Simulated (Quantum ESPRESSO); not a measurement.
# The (110) face of fcc Sr (8-atom slab): surface electronic structure, part 6 of 7

Wanted: the bands by layer, the work function or ionisation potential, and valence spectra of the (110) face of fcc Sr (8-atom slab).

Quantum ESPRESSO 7.5; DFT, PBEsol, plane waves, ultrasoft GBRV pseudopotentials, scalar-relativistic.

So far, work function, upper face (eV): step 5 (planar potential and vacuum level) 2.60.

### Step 8. Other settings: self-consistent run: ecutwfc = 50

This step: DFT, PBEsol, plane waves, ultrasoft GBRV pseudopotentials, scalar-relativistic; changed: ecutwfc = 50 (Quantum ESPRESSO 7.5).

Some settings are changed to see whether the read-outs move. It starts from the last accepted geometry of the run before, which hadn't met its force target.

Contents of scf.in:

```
&control
  calculation = 'scf'
  prefix = 'pes'
  outdir = './tmp'
  pseudo_dir = './pp'
  tprnfor = .true.
/
&system
  ibrav = 0
  nat = 8
  ntyp = 1
  ecutwfc = 50.0
  ecutrho = 250.0
  occupations = 'smearing'
  nbnd = 65
  smearing = 'fd'
  degauss = 0.00367
/
&electrons
  conv_thr = 4.8e-08
  mixing_beta = 0.3
  electron_maxstep = 120
  mixing_mode = 'local-TF'
/
ATOMIC_SPECIES
Sr 87.6200 sr_pbesol_v1.uspp.F.UPF
CELL_PARAMETERS angstrom
 6.084700210 0.000000000 0.000000000
 0.000000000 4.302534110 0.000000000
 0.000000000 0.000000000 28.058864850
ATOMIC_POSITIONS crystal
Sr 1.000000000 0.000000000 0.761955500
Sr 0.500000000 0.500000000 0.689355220
Sr 1.000000000 0.000000000 0.616519640
Sr 0.500000000 0.500000000 0.538334880
Sr 1.000000000 0.000000000 0.461665120
Sr 0.500000000 0.500000000 0.383480360
Sr 1.000000000 0.000000000 0.310644780
Sr 0.500000000 0.500000000 0.238044500
K_POINTS automatic
6 10 1 0 0 0
```

The run is started by

```console
$ OMP_NUM_THREADS=1 mpirun -n 4 pw.x -nk 4 -in scf.in > scf.out
```

What it wrote:

```text
[banner, memory and clock lines left out]
Program PWSCF v.7.5 starts

          URL

     Message from routine setup:
     using ibrav=0 with symmetry is DISCOURAGED, use correct ibrav instead

     G-vector sticks info

     bravais-lattice index     =            0
     lattice parameter (alat)  =      11.4984  a.u.
     unit-cell volume          =    4957.1288 (a.u.)^3
     number of atoms/cell      =            8
     number of atomic types    =            1
     number of electrons       =        80.00
     number of Kohn-Sham states=           65
     kinetic-energy cutoff     =      50.0000  Ry
     charge density cutoff     =     250.0000  Ry
     scf convergence threshold =      4.8E-08
     mixing beta               =       0.3000
     number of iterations used =            8  local-TF  mixing
     Exchange-correlation= SLA  PW   PSX  PSC
                           (   1   4  10   8   0   0   0)

     celldm(1)=  11.498417  celldm(2)=   0.000000  celldm(3)=   0.000000
     celldm(4)=   0.000000  celldm(5)=   0.000000  celldm(6)=   0.000000

     crystal axes: (cart. coord. in units of alat)
               a(1) = (   1.000000   0.000000   0.000000 )
               a(2) = (   0.000000   0.707107   0.000000 )
               a(3) = (   0.000000   0.000000   4.611380 )

     reciprocal axes: (cart. coord. in units 2 pi/alat)
               b(1) = (  1.000000  0.000000  0.000000 )
               b(2) = (  0.000000  1.414213  0.000000 )
               b(3) = (  0.000000  0.000000  0.216855 )

     PseudoPot. # 1 for Sr read from file:
     ./pp/sr_pbesol_v1.uspp.F.UPF
     Pseudo is Ultrasoft + core correction, Zval = 10.0
     Generated by new atomic code, or converted to UPF format
     Using radial grid of  883 points,  6 beta functions with:
                l(1) =   0
                l(2) =   0
                l(3) =   1
                l(4) =   1
                l(5) =   2
                l(6) =   2
     Q(r) pseudized with  6 coefficients,  rinner =    1.400   1.400   1.400
                                                       1.400   1.400

     atomic species   valence    mass     pseudopotential
     Sr               10.00    87.62000     Sr( 1.00)

      8 Sym. Ops., with inversion, found ( 4 have fractional translation)

   Cartesian axes

     site n.     atom                  positions (alat units)
         1        Sr     tau(   1) = (   1.0000000   0.0000000   3.5136664  )
         2        Sr     tau(   2) = (   0.5000000   0.3535535   3.1788789  )
         3        Sr     tau(   3) = (   1.0000000   0.0000000   2.8430063  )
         4        Sr     tau(   4) = (   0.5000000   0.3535535   2.4824667  )
         5        Sr     tau(   5) = (   1.0000000   0.0000000   2.1289133  )
         6        Sr     tau(   6) = (   0.5000000   0.3535535   1.7683737  )
         7        Sr     tau(   7) = (   1.0000000   0.0000000   1.4325011  )
         8        Sr     tau(   8) = (   0.5000000   0.3535535   1.0977136  )

     number of k points=    24  Fermi-Dirac smearing, width (Ry)=  0.0037
                       cart. coord. in units 2pi/alat
        k(    1) = (   0.0000000   0.0000000   0.0000000), wk =   0.0333333
        k(    2) = (   0.0000000   0.1414213   0.0000000), wk =   0.0666667
        k(    3) = (   0.0000000   0.2828426   0.0000000), wk =   0.0666667
        k(    4) = (   0.0000000   0.4242639   0.0000000), wk =   0.0666667
        k(    5) = (   0.0000000   0.5656853   0.0000000), wk =   0.0666667
        k(    6) = (   0.0000000  -0.7071066   0.0000000), wk =   0.0333333
        k(    7) = (   0.1666667   0.0000000   0.0000000), wk =   0.0666667
        k(    8) = (   0.1666667   0.1414213   0.0000000), wk =   0.1333333
        k(    9) = (   0.1666667   0.2828426   0.0000000), wk =   0.1333333
        k(   10) = (   0.1666667   0.4242639   0.0000000), wk =   0.1333333
        k(   11) = (   0.1666667   0.5656853   0.0000000), wk =   0.1333333
        k(   12) = (   0.1666667  -0.7071066   0.0000000), wk =   0.0666667
        k(   13) = (   0.3333333   0.0000000   0.0000000), wk =   0.0666667
        k(   14) = (   0.3333333   0.1414213   0.0000000), wk =   0.1333333
        k(   15) = (   0.3333333   0.2828426   0.0000000), wk =   0.1333333
        k(   16) = (   0.3333333   0.4242639   0.0000000), wk =   0.1333333
        k(   17) = (   0.3333333   0.5656853   0.0000000), wk =   0.1333333
        k(   18) = (   0.3333333  -0.7071066   0.0000000), wk =   0.0666667
        k(   19) = (  -0.5000000   0.0000000   0.0000000), wk =   0.0333333
        k(   20) = (  -0.5000000   0.1414213   0.0000000), wk =   0.0666667
        k(   21) = (  -0.5000000   0.2828426   0.0000000), wk =   0.0666667
        k(   22) = (  -0.5000000   0.4242639   0.0000000), wk =   0.0666667
        k(   23) = (  -0.5000000   0.5656853   0.0000000), wk =   0.0666667
        k(   24) = (  -0.5000000  -0.7071066   0.0000000), wk =   0.0333333

     Dense  grid:   330999 G-vectors     FFT dimensions: (  60,  48, 270)

     Smooth grid:   236741 G-vectors     FFT dimensions: (  54,  40, 240)

     Check: negative core charge=   -0.000002

     Initial potential from superposition of free atoms

     starting charge      79.7539, renormalised to      80.0000

     negative rho (up, down):  5.173E-01 0.000E+00
     Starting wfcs are  104 randomized atomic wfcs

     per-process dynamical memory:   412.2 Mb

     Self-consistent Calculation

     iteration #  1     ecut=    50.00 Ry     beta= 0.30
     Davidson diagonalization with overlap
     ethr =  1.00E-02,  avg # of iterations =  2.0

     negative rho (up, down):  5.183E-01 0.000E+00

     total energy              =    -560.44829497 Ry
     estimated scf accuracy    <       1.11006519 Ry

     iteration #  2     ecut=    50.00 Ry     beta= 0.30
     Davidson diagonalization with overlap
     ethr =  1.39E-03,  avg # of iterations =  1.0

     negative rho (up, down):  5.226E-01 0.000E+00

     total energy              =    -560.32078812 Ry
     estimated scf accuracy    <       0.72881661 Ry

     iteration #  3     ecut=    50.00 Ry     beta= 0.30
     Davidson diagonalization with overlap
     ethr =  9.11E-04,  avg # of iterations =  1.0

     negative rho (up, down):  5.273E-01 0.000E+00

     total energy              =    -560.36596232 Ry
     estimated scf accuracy    <       0.04147869 Ry

     iteration #  4     ecut=    50.00 Ry     beta= 0.30
     Davidson diagonalization with overlap
     ethr =  5.18E-05,  avg # of iterations =  7.4

     negative rho (up, down):  5.336E-01 0.000E+00

     total energy              =    -560.35966299 Ry
[...]
Davidson diagonalization with overlap
     ethr =  5.79E-06,  avg # of iterations =  6.0

     negative rho (up, down):  5.362E-01 0.000E+00

     total energy              =    -560.36388201 Ry
     estimated scf accuracy    <       0.00216942 Ry

     iteration #  9     ecut=    50.00 Ry     beta= 0.30
     Davidson diagonalization with overlap
     ethr =  2.71E-06,  avg # of iterations =  2.5

     negative rho (up, down):  5.358E-01 0.000E+00

     total energy              =    -560.36393995 Ry
     estimated scf accuracy    <       0.00071533 Ry

     iteration # 10     ecut=    50.00 Ry     beta= 0.30
     Davidson diagonalization with overlap
     ethr =  8.94E-07,  avg # of iterations =  5.0

     negative rho (up, down):  5.360E-01 0.000E+00

     total energy              =    -560.36402324 Ry
     estimated scf accuracy    <       0.00001791 Ry

     iteration # 11     ecut=    50.00 Ry     beta= 0.30
     Davidson diagonalization with overlap
     ethr =  2.24E-08,  avg # of iterations =  5.9

     negative rho (up, down):  5.364E-01 0.000E+00

     total energy              =    -560.36403165 Ry
     estimated scf accuracy    <       0.00004986 Ry

     iteration # 12     ecut=    50.00 Ry     beta= 0.30
     Davidson diagonalization with overlap
     ethr =  2.24E-08,  avg # of iterations =  4.6

     negative rho (up, down):  5.363E-01 0.000E+00

     total energy              =    -560.36403571 Ry
     estimated scf accuracy    <       0.00000087 Ry

     iteration # 13     ecut=    50.00 Ry     beta= 0.30
     Davidson diagonalization with overlap
     ethr =  1.09E-09,  avg # of iterations =  4.0

     negative rho (up, down):  5.362E-01 0.000E+00

     total energy              =    -560.36403605 Ry
     estimated scf accuracy    <       0.00000081 Ry

     iteration # 14     ecut=    50.00 Ry     beta= 0.30
     Davidson diagonalization with overlap
     ethr =  1.01E-09,  avg # of iterations =  2.3

     negative rho (up, down):  5.362E-01 0.000E+00

     total energy              =    -560.36403613 Ry
     estimated scf accuracy    <       0.00000005 Ry

     iteration # 15     ecut=    50.00 Ry     beta= 0.30
     Davidson diagonalization with overlap
     ethr =  6.65E-11,  avg # of iterations =  4.0

     negative rho (up, down):  5.362E-01 0.000E+00

     End of self-consistent calculation

          k = 0.0000 0.0000 0.0000 ( 29561 PWs)   bands (ev):

   -35.0909 -35.0909 -34.5133 -34.5048 -34.4606 -34.4606 -34.4354 -34.4352
   -17.1083 -17.1083 -17.0705 -17.0705 -16.9893 -16.9893 -16.5661 -16.5421
   -16.5230 -16.5096 -16.4877 -16.4788 -16.4771 -16.4697 -16.4534 -16.4373
   -16.4308 -16.4061 -16.4036 -16.4026 -16.3849 -16.3812 -16.3659 -16.3658
    -1.4443  -1.1191  -0.5447   0.1917   0.9662   1.5417   1.7217   1.8280
     2.2335   2.2769   2.4482   2.7991   2.8390   2.9088   2.9108   2.9835
     3.0138   3.0680   3.2570   3.5008   3.7299   4.0588   4.1071   4.3580
     4.3881   4.3891   4.4503   4.4520   4.4928   4.5508   4.7802   4.8210
     4.8222

          k = 0.0000 0.1414 0.0000 ( 29537 PWs)   bands (ev):

   -35.0905 -35.0905 -34.5127 -34.5046 -34.4601 -34.4601 -34.4351 -34.4349
   -17.1075 -17.1075 -17.0693 -17.0693 -16.9983 -16.9983 -16.5619 -16.5421
   -16.5244 -16.5065 -16.4900 -16.4766 -16.4757 -16.4733 -16.4538 -16.4477
   -16.4328 -16.4151 -16.4068 -16.4032 -16.3869 -16.3837 -16.3757 -16.3746
    -1.3397  -1.0165  -0.4473   0.2815   1.0486   1.6347   1.7899   1.9019
     2.2954   2.3204   2.4837   2.7568   2.7988   2.8630   2.9255   2.9422
     3.0451   3.1042   3.1913   3.4882   3.6188   3.8919   4.0597   4.1186
     4.4304   4.4793   4.4839   4.5167   4.5425   4.5951   4.7137   4.8768
     4.9063

          k = 0.0000 0.2828 0.0000 ( 29504 PWs)   bands (ev):

[...]
4.8697

          k = 0.0000 0.4243 0.0000 ( 29554 PWs)   bands (ev):

[...]
5.1270

          k = 0.0000 0.5657 0.0000 ( 29594 PWs)   bands (ev):

[...]
5.2067

          k = 0.0000-0.7071 0.0000 ( 29586 PWs)   bands (ev):

[...]
5.7585

          k = 0.1667 0.0000 0.0000 ( 29574 PWs)   bands (ev):

[...]
4.7838

          k = 0.1667 0.1414 0.0000 ( 29563 PWs)   bands (ev):

[...]
4.8177

          k = 0.1667 0.2828 0.0000 ( 29570 PWs)   bands (ev):

[...]
4.8938

          k = 0.1667 0.4243 0.0000 ( 29582 PWs)   bands (ev):

[...]
5.2193

          k = 0.1667 0.5657 0.0000 ( 29624 PWs)   bands (ev):

[...]
5.3776

          k = 0.1667-0.7071 0.0000 ( 29628 PWs)   bands (ev):

[...]
5.4974

          k = 0.3333 0.0000 0.0000 ( 29554 PWs)   bands (ev):

[...]
4.8323

          k = 0.3333 0.1414 0.0000 ( 29583 PWs)   bands (ev):

[...]
4.8592

          k = 0.3333 0.2828 0.0000 ( 29596 PWs)   bands (ev):

[...]
4.9173

          k = 0.3333 0.4243 0.0000 ( 29648 PWs)   bands (ev):

[...]
5.0023

          k = 0.3333 0.5657 0.0000 ( 29642 PWs)   bands (ev):

[...]
5.0017

          k = 0.3333-0.7071 0.0000 ( 29634 PWs)   bands (ev):

[...]
4.9746

          k =-0.5000 0.0000 0.0000 ( 29642 PWs)   bands (ev):

[...]
4.7111

          k =-0.5000 0.1414 0.0000 ( 29616 PWs)   bands (ev):

[...]
4.7829

          k =-0.5000 0.2828 0.0000 ( 29612 PWs)   bands (ev):

[...]
4.9281

          k =-0.5000 0.4243 0.0000 ( 29620 PWs)   bands (ev):

[...]
4.8908

          k =-0.5000 0.5657 0.0000 ( 29612 PWs)   bands (ev):

[...]
4.8282

          k =-0.5000-0.7071 0.0000 ( 29576 PWs)   bands (ev):

   -35.0868 -35.0868 -34.5047 -34.5047 -34.4555 -34.4555 -34.4323 -34.4323
   -17.0988 -17.0988 -17.0836 -17.0836 -17.0620 -17.0620 -16.5773 -16.5773
   -16.5231 -16.5231 -16.5215 -16.5215 -16.4995 -16.4995 -16.4643 -16.4643
   -16.4637 -16.4637 -16.4194 -16.4194 -16.4078 -16.4078 -16.3978 -16.3978
     1.0542   1.0542   1.4006   1.4006   1.9867   1.9867   2.0192   2.0192
     2.0945   2.0945   2.1128   2.1128   2.4437   2.4437   2.5754   2.5754
     2.8630   2.8630   3.0950   3.0950   3.5061   3.5061   3.9602   3.9602
     3.9895   3.9895   4.2416   4.2416   4.3222   4.3222   4.4423   4.4424
     4.6637

     the Fermi energy is     2.0789 ev

!    total energy              =    -560.36403612 Ry
     estimated scf accuracy    <       0.00000001 Ry
     smearing contrib. (-TS)   =      -0.00731160 Ry
     internal energy E=F+TS    =    -560.35672452 Ry

     The total energy is F=E-TS. E is the sum of the following terms:
     one-electron contribution =   -1420.22133085 Ry
     hartree contribution      =     708.57164148 Ry
     xc contribution           =    -143.79458365 Ry
     ewald contribution        =     295.08754851 Ry

     convergence has been achieved in  15 iterations

     negative rho (up, down):  5.362E-01 0.000E+00

     Forces acting on atoms (cartesian axes, Ry/au):

     atom    1 type  1   force =     0.00000000    0.00000000   -0.00037118
     atom    2 type  1   force =     0.00000000    0.00000000   -0.00148437
     atom    3 type  1   force =     0.00000000    0.00000000   -0.00373733
     atom    4 type  1   force =     0.00000000    0.00000000   -0.00069890
     atom    5 type  1   force =     0.00000000    0.00000000    0.00069890
     atom    6 type  1   force =     0.00000000    0.00000000    0.00373733
     atom    7 type  1   force =     0.00000000    0.00000000    0.00148437
     atom    8 type  1   force =     0.00000000    0.00000000    0.00037118

     Total force =     0.005796     Total SCF correction =     0.000279

     XML data file, charge density, pseudopotentials, collected wavefunctions

                                        0.00s GPU  (     472 calls)
```

The job ended after 6.9 min (4 MPI ranks of Arm Neoverse V1, shared host).

This step gave:

```
free energy  : -7624.1411 eV
Fermi energy : 2.079 eV
```

Against step 4 (now cutoff 680.3 eV and other density grid), the free energy moves by -1.1 meV an atom.

### Step 9. Other settings: planar potential: ecutwfc = 50

pp.x writes the bare plus Hartree potential and average.x takes its planar mean, whose flat part in the vacuum is the vacuum level.

Contents of pp.in:

```
&inputpp
  prefix = 'pes'
  outdir = './tmp'
  filplot = 'v.dat'
  plot_num = 11
/
```

Contents of average.in:

```
1
v.dat
1.0
400
3
3.779
```

The run is started by

```console
$ OMP_NUM_THREADS=1 pp.x -in pp.in > pp.out
$ OMP_NUM_THREADS=1 average.x < average.in > average.out
```

What it wrote:

```text
[banner, memory and clock lines left out]
Program POST-PROC v.7.5 starts

          URL

     ./tmp/pes.save/

     IMPORTANT: XC functional enforced from input :
     Exchange-correlation= PBESOL
                           (   1   4  10   8   0   0   0)
     Any further DFT definition will be discarded
     Please, verify this is what you really want

     G-vector sticks info

     Check: negative core charge=   -0.000002

     negative rho (up, down):  5.362E-01 0.000E+00

     Calling punch_plot, plot_num =  11
     Writing data to file  v.dat
     Message from routine chdens:
     namelist plot not found or invalid, exiting
```

Run time: 3.5 s. Hardware: 1 MPI rank.

This step gave:

| Quantity | Value |
| --- | --- |
| work function, upper face | 2.608 eV |
| work function, lower face | 2.608 eV |

The planar mean, electrostatic potential oscillates, so the rows of the table below give means over windows of 2.1 Å about each position, cut where the curve ends. Its maxima inside the range that stand out by 2 % of the span (Å: eV): 7.7: -1.27, 9.8: -1.10, 11.9: -0.593, 14.0: -0.791, 16.2: -0.593, 18.3: -1.10, 20.3: -1.27. Its minima: 6.7: -8.34, 8.7: -8.02, 10.7: -8.06, 13.0: -8.02, 15.1: -8.02, 17.3: -8.06, 19.4: -8.02, 21.4: -8.34.

From the Fermi level. Table of planar mean, electrostatic potential by z; means over each step:

```tsv
z (Å)	planar mean, electrostatic potential (eV)
1.05	2.61
3.15	2.55
5.25	0.601
7.35	-4.46
9.45	-4.25
11.55	-3.70
13.65	-3.90
15.75	-3.77
17.85	-4.19
19.95	-4.33
22.05	-2.83
24.15	2.40
26.25	2.60
```

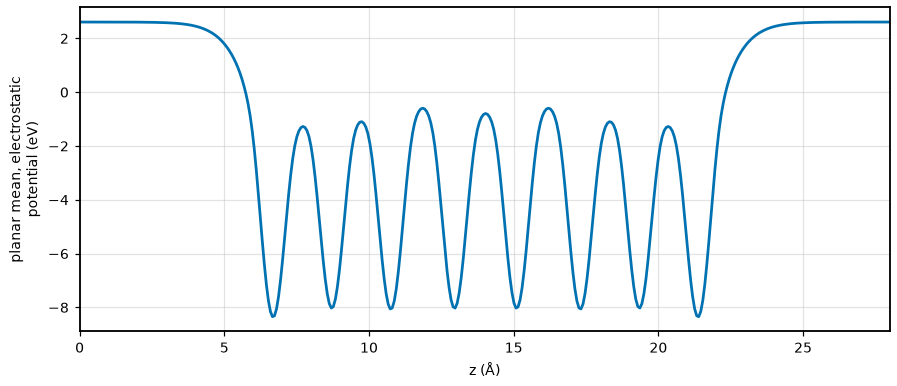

Planar mean, electrostatic potential, plotted against z.

(Continued in part 7 of 7.)

[Logs are printed without paths, hosts, clocks, repeated set-up lines and the standing remarks that a program may print on its own settings, such as how far it seeks lower states.]

[Hosts, paths, dates, database ids (printed as entryN), source tags and the programs' standing remarks are cut or masked in the printed files.]

[Maps of the electrostatic potential energy from the unnamed code leave out the sawtooth potential of an applied field or a dipole correction, so their vacuum need not be flat; work functions include it.]
